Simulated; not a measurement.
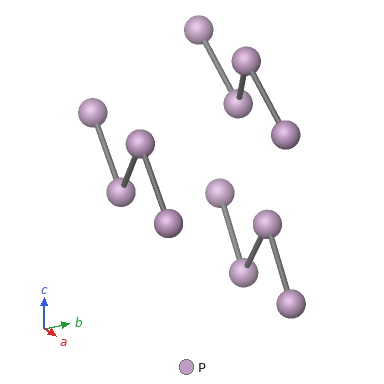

System: B on a slab of content P. The picture shows the clean slab (repeated in the plane, vacuum cut away).

The given structure:
```yaml
crystal:
  lattice:
    - [6.64500, 0.00000, 0.00000]
    - [-1.66130, 5.09580, 0.00000]
    - [0.00000, 0.00000, 22.65110]
  atoms:
    - { symbol: P, position: [0.44681, 0.78724, 0.37526] }
    - { symbol: P, position: [0.94681, 0.78724, 0.37526] }
    - { symbol: P, position: [0.19681, 0.78724, 0.44078] }
    - { symbol: P, position: [0.69681, 0.78724, 0.44078] }
    - { symbol: P, position: [0.30319, 0.21276, 0.46724] }
    - { symbol: P, position: [0.80319, 0.21276, 0.46724] }
    - { symbol: P, position: [0.04792, 0.19180, 0.53309] }
    - { symbol: P, position: [0.54792, 0.19180, 0.53309] }
    - { symbol: P, position: [0.43971, 0.76199, 0.54870] }
    - { symbol: P, position: [0.93971, 0.76199, 0.54870] }
    - { symbol: P, position: [0.17117, 0.68867, 0.60941] }
    - { symbol: P, position: [0.67117, 0.68867, 0.60941] }
```

One of the inputs:
```
crystal:
  lattice:
    - [6.6450485288, 0.0, 0.0]
    - [-1.6612621322, 5.0957603588, 0.0]
    - [0.0, 0.0, 24.6510753724]
  atoms:
    - { symbol: P, position: [0.4468098297, 0.7872393188, 0.3448125436] }
    - { symbol: P, position: [0.9468098297, 0.7872393188, 0.3448125436] }
    - { symbol: P, position: [0.1968098297, 0.7872393188, 0.4050213969] }
    - { symbol: P, position: [0.6968098297, 0.7872393188, 0.4050213969] }
    - { symbol: P, position: [0.3031901703, 0.2127606812, 0.4293293917] }
    - { symbol: P, position: [0.8031901703, 0.2127606812, 0.4293293917] }
    - { symbol: P, position: [0.0479243677, 0.1918003109, 0.4898410881] }
    - { symbol: P, position: [0.5479243677, 0.1918003109, 0.4898410881] }
    - { symbol: P, position: [0.4397086475, 0.7619895621, 0.5041806612] }
    - { symbol: P, position: [0.9397086475, 0.7619895621, 0.5041806612] }
    - { symbol: P, position: [0.1711707116, 0.6886725062, 0.5599650854] }
    - { symbol: P, position: [0.6711707116, 0.6886725062, 0.5599650854] }
    - { symbol: B, position: [0.504504045, 0.0220058396, 0.560776409] }
basis:
  ecutwfc: 420
kpoints:
  mp_grid: { grid: [5, 6, 1] }
hamiltonian:
  xc: pbe
  dispersion: d3bj
scf:
  occupations: { method: gaussian, width: 0.1 }
output:
  forces: true
  eigenvalues: true
  write_density: true
  write_potential: true
  elf: true
  volumetric_format: npy
relax:
  adjacent_minimum: "off"
  f_tol: 0.03
  max_steps: 70
  constraints: [{ sites: [0, 1, 2, 3, 4, 5] }]
efield:
  axis: 3
  dipole_correction: true
  ramp_width: 0.04
```

Launched with:
```bash
dft run input.yaml --threads 2 --pin off --max-ram 5120MiB --backend cpu --events-out ev --progress --plain --runs-dir out
```

Method: adsorption at several starting sites on a slab cut from the named crystal, one adsorbate a surface cell, the lower planes held, the adsorption energy counts from the clean slab and the free, spin-polarised adsorbate, negative where bound, plane waves with PAW datasets, Γ-centred k mesh. Level: PBE with D3(BJ), no spin polarisation.

```tsv
setting	value
crystal formula	P
crystal space group number	64
Miller index h	0
Miller index k	0
Miller index l	1
top plane	P
bottom plane	P
planes	6
surface cell	(2, 1)
slab thickness as cut	5.65 Å
vacuum	17 Å
surface area	33.86 Å²
wave cutoff	420 eV
k mesh	5×6×1
occupations	Gaussian
smearing width	0.1 eV
boundary	dipole corrected
adsorbate	B
```

Sites are named by a rule of distances and placed in fractions of the cell vectors a and b; the slab's top layers relax too; key: 1 = top site at (0.17, 0.69); 2 = hollow site at (0.51, 0.02); 3 = bridge site at (0.67, 0.19).

What does the calculation give for the adsorption energy of each starting site?

The adsorbate slid sideways from no. 1 (by 1.7 Å) and no. 3 (by 1.4 Å). Among these starts the lowest are no. 2 and no. 3, which are equal within what the calculation resolves; no. 1 is 1.003 eV higher.

| starting site | adsorption energy (eV) | height over highest slab atom (Å) | lateral move (Å) | dipole change (e Å) |
| --- | --- | --- | --- | --- |
| no. 1 | −5.050 | −0.369 | 1.66 | 0.068 |
| no. 2 | −6.053 | −1.102 | 0.29 | −0.080 |
| no. 3 | −6.053 | −1.100 | 1.40 | −0.078 |

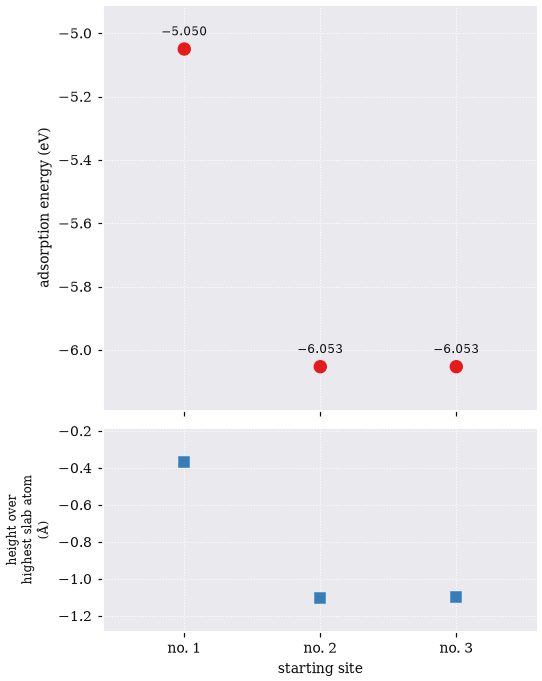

Note: xc potential rough in thin density.

Cost: 3 of the runs behind this (PBE+D3(BJ) relaxation; inputs of 13 atoms) needed 3.4 to 5.4 min of wall time each, on 2 threads of AMD EPYC 9R45 (Zen 5). The hosts were shared with other jobs. The program was a development build.
